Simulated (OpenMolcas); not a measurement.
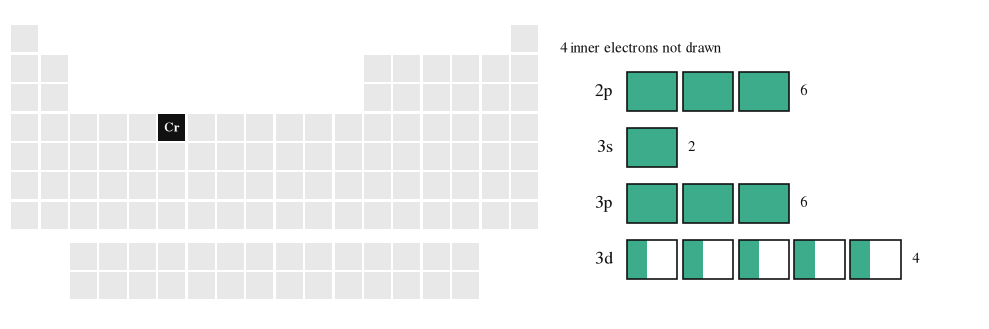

Left, the place of chromium in the periodic table; right, the outer shells of the leading configuration of the lowest level: a box for each of the 2l + 1 orbitals, shaded by the share of the shell that is filled, with the electron count at the right.

## Cr²⁺: multiconfigurational calculation (part 1 of 2)

System: Cr²⁺, among 5 point charges of −2 e at 1.82 Å, square pyramid (C4v), axial distortion 0.92, whose field is part of the energies.
Method: state-averaged CASSCF, active space 4 electrons in the shell 3d, basis ANO-RCC-VTZP, DKH2 scalar Hamiltonian, spin-orbit coupling by RASSI with atomic mean-field integrals (OpenMolcas).

## Input
```
&GATEWAY
Coord
1

Cr 0.0 0.0 0.0
Basis=ANO-RCC-VTZP
Group=NoSym
NoMove
AngMom=0.0 0.0 0.0
AMFI
XField
5 Angstrom 0
1.820000 0.000000 0.000000 -2.000000
0.000000 1.820000 0.000000 -2.000000
-1.820000 0.000000 0.000000 -2.000000
0.000000 -1.820000 0.000000 -2.000000
0.000000 0.000000 1.674400 -2.000000
&SEWARD
&RASSCF
FileOrb=start.orb
Symmetry=1
Spin=5
nActEl=4 0 0
Inactive=9
Ras2=5
CIRoot=5 5 1
SDav=5
CIMx=300
Iter=120 100
PrWF=0.3
OrbListing=Nothing
MaxOrb=0
SupSym
1
15 10 11 12 13 14 27 28 29 30 31 32 33 34 35 36
>>> COPY $Project.JobIph JOB001
&RASSCF
FileOrb=start.orb
Symmetry=1
Spin=3
nActEl=4 0 0
Inactive=9
Ras2=5
CIRoot=45 45 1
SDav=45
CIMx=300
Iter=120 100
PrWF=0.3
OrbListing=Nothing
MaxOrb=0
SupSym
1
15 10 11 12 13 14 27 28 29 30 31 32 33 34 35 36
>>> COPY $Project.JobIph JOB002
&RASSCF
FileOrb=start.orb
Symmetry=1
Spin=1
nActEl=4 0 0
Inactive=9
Ras2=5
CIRoot=50 50 1
SDav=50
CIMx=300
Iter=120 100
PrWF=0.3
OrbListing=Nothing
MaxOrb=0
SupSym
1
15 10 11 12 13 14 27 28 29 30 31 32 33 34 35 36
>>> COPY $Project.JobIph JOB003
&RASSI
NrOfJobIphs=3 5 45 50
1 2 3 4 5
1 2 3 4 5 6 7 8 9 10 11 12 13 14 15 16 17 18 19 20 21 22 23 24 25 26 27
28 29 30 31 32 33 34 35 36 37 38 39 40 41 42 43 44 45
1 2 3 4 5 6 7 8 9 10 11 12 13 14 15 16 17 18 19 20 21 22 23 24 25 26 27
28 29 30 31 32 33 34 35 36 37 38 39 40 41 42 43 44 45 46 47 48 49 50
IphNames
JOB001
JOB002
JOB003
EJob
SpinOrbit
DIPRint=1.0
SOCoupling=1000.0
Subsets=2
Property=9
'ANGMOM' 1 'ANGMOM' 2 'ANGMOM' 3 'MLTPL  1' 1 'MLTPL  1' 2 'MLTPL  1' 3
'AMFI' 1 'AMFI' 2 'AMFI' 3
SOProperty=3
'ANGMOM' 1 'ANGMOM' 2 'ANGMOM' 3
```

The file start.orb holds starting orbitals from an earlier step. A driver script formed the levels outside the program, from RASSI's spin-orbit matrix and the active-space energies, averaged over the components of each term or state.

Launched with:
```bash
OMP_NUM_THREADS=1 MOLCAS_MEM=1689 MOLCAS_PROJECT=a pymolcas a.inp > a.log  # once for each step of the input, in one work folder
```

## The program's output (extracts)
```
--- SEWARD ---
Basis set label: CR.ANO-RCC...6S5P3D2F1G.

      Electronic valence basis set:
      ------------------
      Associated Effective Charge  24.000000 au
      Associated Actual Charge     24.000000 au
      Nuclear Model: Point charge

      Shell  nPrim  nBasis  Cartesian Spherical Contaminant
         s      21       6        X
         p      15       5        X
         d      10       3                 X
         f       6       2                 X
         g       4       1                 X
                  Relativistic Douglas-Kroll-Hess integrals:
                    - DKH order of Hamiltonian: 2
                    - DKH order of Properties : 0
                  Atomic mean-field integrals
--- RASSCF ---
Wave function specifications:
      -----------------------------

      Number of closed shell electrons          18
      Number of electrons in active shells       4
      Max number of holes in RAS1 space          0
      Max nr of electrons in RAS3 space          0
      Number of inactive orbitals                9
      Number of active orbitals                  5
      Number of secondary orbitals              45
      Spin quantum number                      2.0
      State symmetry                             1
Orbital specifications:
      -----------------------

      Symmetry species                           1
                                                 a
      Frozen orbitals                            0
      Inactive orbitals                          9
      Active orbitals                            5
      RAS1 orbitals                              0
      RAS2 orbitals                              5
      RAS3 orbitals                              0
      Secondary orbitals                        45
      Deleted orbitals                           0
      Number of basis functions                 59
      Number of CSFs                             5
      Number of root(s) required                 5
      Iter CI   SX   CI       RASSCF       Energy    max ROT     max BLB   max BLB  Level Ln srch  Step   QN
          iter iter root      energy       change     param      element    value   shift minimum  type update
 Nr of preliminary CI iterations:   1
      Total energies have been shifted. Add                -1000.00 au
        1   1   15    0   -54.74502819    0.00E+00  -2.17E-01*  14  31 1  1.86E-01*  0.00   0.00    SX    NO
        2   1   19    0   -54.79360004   -4.86E-02*  2.28E-01*   9  23 1  1.65E-01*  0.00   0.00    SX    NO
        3   1   15    0   -54.76136926    3.22E-02* -2.03E-01*   8  22 1 -1.79E-01*  0.00   0.00    SX    NO
        4   1   19    0   -54.79098466   -2.96E-02*  1.94E-01*   9  23 1  1.78E-01*  0.00   0.00    SX    NO
        5   1   15    0   -54.76362363    2.74E-02* -5.93E-02    9  23 1 -1.79E-01*  0.00   0.43    LS   YES
        6   1   16    0   -54.80630336   -4.27E-02*  8.37E-02    9  23 1 -6.59E-02*  0.00   1.88    SX   YES
        7   1   17    0   -54.81800037   -1.17E-02*  1.67E-02    9  23 1  4.26E-02*  0.00   0.77    QN   YES
        8   1   14    0   -54.81932058   -1.32E-03* -7.02E-03   11  28 1  3.84E-03*  0.00   0.89    QN   YES
        9   1   12    0   -54.81940069   -8.01E-05* -7.05E-04   11  33 1 -1.13E-03*  0.00   1.07    QN   YES
       10   1   11    0   -54.81940362   -2.92E-06* -1.07E-04    9  23 1  2.00E-04*  0.00   0.98    QN   YES
       11   1    8    0   -54.81940365   -3.49E-08*  1.62E-05    6  16 1  2.20E-05   0.00   1.04    QN   YES
       12   1    7    0   -54.81940365   -5.32E-10   4.36E-06    7  21 1 -4.30E-06   0.00   0.81    QN   YES
      Convergence after 12 iterations
       13   1    7    0   -54.81940365   -3.93E-11   4.36E-06   14  36 1 -3.87E-07   0.00   0.81    QN   YES
      Natural orbitals and occupation numbers for root  1
      sym 1:   1.000000   1.000000   1.000000   1.000000   0.000000
      Natural orbitals and occupation numbers for root  2
      sym 1:   1.000000   1.000000  -0.000000   1.000000   1.000000
      Natural orbitals and occupation numbers for root  3
      sym 1:  -0.000000   1.000000   1.000000   1.000000   1.000000
::    RASSCF root number  1 Total energy:  -1054.86115895
::    RASSCF root number  2 Total energy:  -1054.82532808
::    RASSCF root number  3 Total energy:  -1054.82247322
::    RASSCF root number  4 Total energy:  -1054.79402901
::    RASSCF root number  5 Total energy:  -1054.79402901
--- RASSCF ---
Wave function specifications:
      -----------------------------

      Number of closed shell electrons          18
      Number of electrons in active shells       4
      Max number of holes in RAS1 space          0
      Max nr of electrons in RAS3 space          0
      Number of inactive orbitals                9
      Number of active orbitals                  5
      Number of secondary orbitals              45
      Spin quantum number                      1.0
      State symmetry                             1
Orbital specifications:
      -----------------------

      Symmetry species                           1
                                                 a
      Frozen orbitals                            0
      Inactive orbitals                          9
      Active orbitals                            5
      RAS1 orbitals                              0
      RAS2 orbitals                              5
      RAS3 orbitals                              0
      Secondary orbitals                        45
      Deleted orbitals                           0
      Number of basis functions                 59
      Number of CSFs                            45
      Number of root(s) required                45
      Iter CI   SX   CI       RASSCF       Energy    max ROT     max BLB   max BLB  Level Ln srch  Step   QN
          iter iter root      energy       change     param      element    value   shift minimum  type update
 Nr of preliminary CI iterations:   1
      Total energies have been shifted. Add                -1000.00 au
        1   1   14    0   -54.68573863    0.00E+00  -5.59E-02   14  31 1 -1.72E-02*  0.00   0.00    SX    NO
        2   1   16    0   -54.68507977    6.59E-04* -6.30E-02    7  23 1 -3.98E-02*  0.00   0.00    SX    NO
        3   1   19    0   -54.68426659    8.13E-04* -8.42E-02    7  23 1  4.74E-02*  0.00   0.00    SX    NO
        4   1   16    0   -54.68049737    3.77E-03*  9.94E-02    7  23 1 -6.43E-02*  0.00   0.00    SX    NO
        5   1   20    0   -54.67962138    8.76E-04*  6.74E-02    7  23 1  7.76E-02*  0.00   0.48    SX   YES
        6   1   15    0   -54.68699992   -7.38E-03*  1.34E-02    7  23 1 -1.33E-02*  0.00   0.79    QN   YES
        7   1   14    0   -54.68761372   -6.14E-04* -1.05E-02    7  23 1 -4.06E-03*  0.00   1.40    SX   YES
        8   1   15    0   -54.68759506    1.87E-05*  8.03E-03    7  23 1  7.01E-03*  0.00   0.46    SX   YES
        9   1   15    0   -54.68764501   -5.00E-05*  2.88E-03    7  23 1 -3.80E-03*  0.00   0.63    QN   YES
       10   1   10    0   -54.68766998   -2.50E-05* -1.68E-04   11  28 1  9.60E-05   0.00   1.04    QN   YES
       11   1    7    0   -54.68767002   -4.12E-08*  1.03E-05   11  33 1 -1.27E-05   0.00   0.98    QN   YES
       12   1    5    0   -54.68767002   -3.07E-10  -9.18E-07    7  23 1  3.88E-06   0.00   0.97    QN   YES
      Convergence after 12 iterations
       13   1    5    0   -54.68767002   -1.11E-11  -9.18E-07    6  16 1  2.32E-07   0.00   0.97    QN   YES
      Natural orbitals and occupation numbers for root  1
      sym 1:   0.081489   1.028818   0.970571   1.893897   0.025225
      Natural orbitals and occupation numbers for root  2
      sym 1:   0.970571   1.893897   0.081489   1.028818   0.025225
      Natural orbitals and occupation numbers for root  3
      sym 1:   0.570257   0.999733   1.409785   0.999733   0.020492
::    RASSCF root number  1 Total energy:  -1054.79556505
::    RASSCF root number  2 Total energy:  -1054.79556505
::    RASSCF root number  3 Total energy:  -1054.77635451
::    RASSCF root number  4 Total energy:  -1054.76915291
::    RASSCF root number  5 Total energy:  -1054.76544906
::    RASSCF root number  6 Total energy:  -1054.76544906
::    RASSCF root number  7 Total energy:  -1054.76344844
::    RASSCF root number  8 Total energy:  -1054.76283089
::    RASSCF root number  9 Total energy:  -1054.75041086
::    RASSCF root number 10 Total energy:  -1054.74820918
::    RASSCF root number 11 Total energy:  -1054.74820918
::    RASSCF root number 12 Total energy:  -1054.74708352
::    RASSCF root number 13 Total energy:  -1054.73629950
::    RASSCF root number 14 Total energy:  -1054.73208674
::    RASSCF root number 15 Total energy:  -1054.73139841
::    RASSCF root number 16 Total energy:  -1054.72504697
::    RASSCF root number 17 Total energy:  -1054.72353210
::    RASSCF root number 18 Total energy:  -1054.72353210
::    RASSCF root number 19 Total energy:  -1054.71837911
::    RASSCF root number 20 Total energy:  -1054.71353003
::    RASSCF root number 21 Total energy:  -1054.71353003
::    RASSCF root number 22 Total energy:  -1054.70025080
::    RASSCF root number 23 Total energy:  -1054.70025080
::    RASSCF root number 24 Total energy:  -1054.69650713
::    RASSCF root number 25 Total energy:  -1054.69591710
::    RASSCF root number 26 Total energy:  -1054.69138884
::    RASSCF root number 27 Total energy:  -1054.68515211
::    RASSCF root number 28 Total energy:  -1054.68515211
::    RASSCF root number 29 Total energy:  -1054.67711657
::    RASSCF root number 30 Total energy:  -1054.67376830
--- RASSCF ---
Wave function specifications:
      -----------------------------

      Number of closed shell electrons          18
      Number of electrons in active shells       4
      Max number of holes in RAS1 space          0
      Max nr of electrons in RAS3 space          0
      Number of inactive orbitals                9
      Number of active orbitals                  5
      Number of secondary orbitals              45
      Spin quantum number                      0.0
      State symmetry                             1
Orbital specifications:
      -----------------------

      Symmetry species                           1
                                                 a
      Frozen orbitals                            0
      Inactive orbitals                          9
      Active orbitals                            5
      RAS1 orbitals                              0
      RAS2 orbitals                              5
      RAS3 orbitals                              0
      Secondary orbitals                        45
      Deleted orbitals                           0
      Number of basis functions                 59
      Number of CSFs                            50
      Number of root(s) required                50
      Iter CI   SX   CI       RASSCF       Energy    max ROT     max BLB   max BLB  Level Ln srch  Step   QN
          iter iter root      energy       change     param      element    value   shift minimum  type update
 Nr of preliminary CI iterations:   1
      Total energies have been shifted. Add                -1000.00 au
        1   1   12    0   -54.62276709    0.00E+00   1.97E-02   14  31 1 -8.59E-03*  0.00   0.00    SX    NO
        2   1   15    0   -54.62266652    1.01E-04* -2.39E-02    7  23 1 -1.93E-02*  0.00   0.00    SX    NO
        3   1   16    0   -54.62234493    3.22E-04* -3.23E-02    7  23 1  2.38E-02*  0.00   0.00    SX    NO
        4   1   15    0   -54.62148224    8.63E-04* -4.09E-02    7  23 1 -3.25E-02*  0.00   0.00    SX    NO
        5   1   17    0   -54.62069230    7.90E-04* -3.24E-02    7  23 1  4.16E-02*  0.00   0.45    SX   YES
        6   1   15    0   -54.62278446   -2.09E-03*  8.36E-03    7  23 1 -1.51E-02*  0.00   0.71    QN   YES
        7   1   14    0   -54.62323145   -4.47E-04*  2.29E-03    7  23 1 -2.13E-03*  0.00   1.22    QN   YES
        8   1   10    0   -54.62324651   -1.51E-05*  1.67E-04   11  33 1 -1.07E-04*  0.00   0.94    QN   YES
        9   1    8    0   -54.62324660   -9.03E-08* -1.24E-05    7  23 1  3.57E-05   0.00   0.95    QN   YES
       10   1    5    0   -54.62324660   -1.25E-09   2.43E-06    3  23 1  2.54E-06   0.00   0.96    QN   YES
      Convergence after 10 iterations
       11   1    5    0   -54.62324660   -2.82E-11   2.43E-06    7  20 1 -4.03E-07   0.00   0.96    QN   YES
      Natural orbitals and occupation numbers for root  1
      sym 1:   0.285211   1.775684   0.044892   1.775684   0.118529
      Natural orbitals and occupation numbers for root  2
      sym 1:   1.010516   1.900594   0.042100   0.983046   0.063744
      Natural orbitals and occupation numbers for root  3
      sym 1:   1.010516   1.900594   0.042100   0.983046   0.063744
::    RASSCF root number  1 Total energy:  -1054.75744886
::    RASSCF root number  2 Total energy:  -1054.75247810
::    RASSCF root number  3 Total energy:  -1054.75247810
::    RASSCF root number  4 Total energy:  -1054.73492572
::    RASSCF root number  5 Total energy:  -1054.73242178
::    RASSCF root number  6 Total energy:  -1054.72650308
::    RASSCF root number  7 Total energy:  -1054.72650308
::    RASSCF root number  8 Total energy:  -1054.72555131
::    RASSCF root number  9 Total energy:  -1054.71377494
::    RASSCF root number 10 Total energy:  -1054.71149108
::    RASSCF root number 11 Total energy:  -1054.70567064
::    RASSCF root number 12 Total energy:  -1054.70203135
::    RASSCF root number 13 Total energy:  -1054.70203135
::    RASSCF root number 14 Total energy:  -1054.68814367
::    RASSCF root number 15 Total energy:  -1054.68799170
::    RASSCF root number 16 Total energy:  -1054.68666704
::    RASSCF root number 17 Total energy:  -1054.67715168
::    RASSCF root number 18 Total energy:  -1054.66893700
::    RASSCF root number 19 Total energy:  -1054.66893700
::    RASSCF root number 20 Total energy:  -1054.65744448
::    RASSCF root number 21 Total energy:  -1054.65744448
::    RASSCF root number 22 Total energy:  -1054.65696861
::    RASSCF root number 23 Total energy:  -1054.65682654
::    RASSCF root number 24 Total energy:  -1054.65168766
::    RASSCF root number 25 Total energy:  -1054.64792207
::    RASSCF root number 26 Total energy:  -1054.63971487
::    RASSCF root number 27 Total energy:  -1054.63971487
::    RASSCF root number 28 Total energy:  -1054.62907244
::    RASSCF root number 29 Total energy:  -1054.62644347
::    RASSCF root number 30 Total energy:  -1054.62475639
```

(Continued in part 2.) Outcome of the run: converged.

Run time: the OpenMolcas run behind this took 43 s of wall time on one thread (processor not recorded).
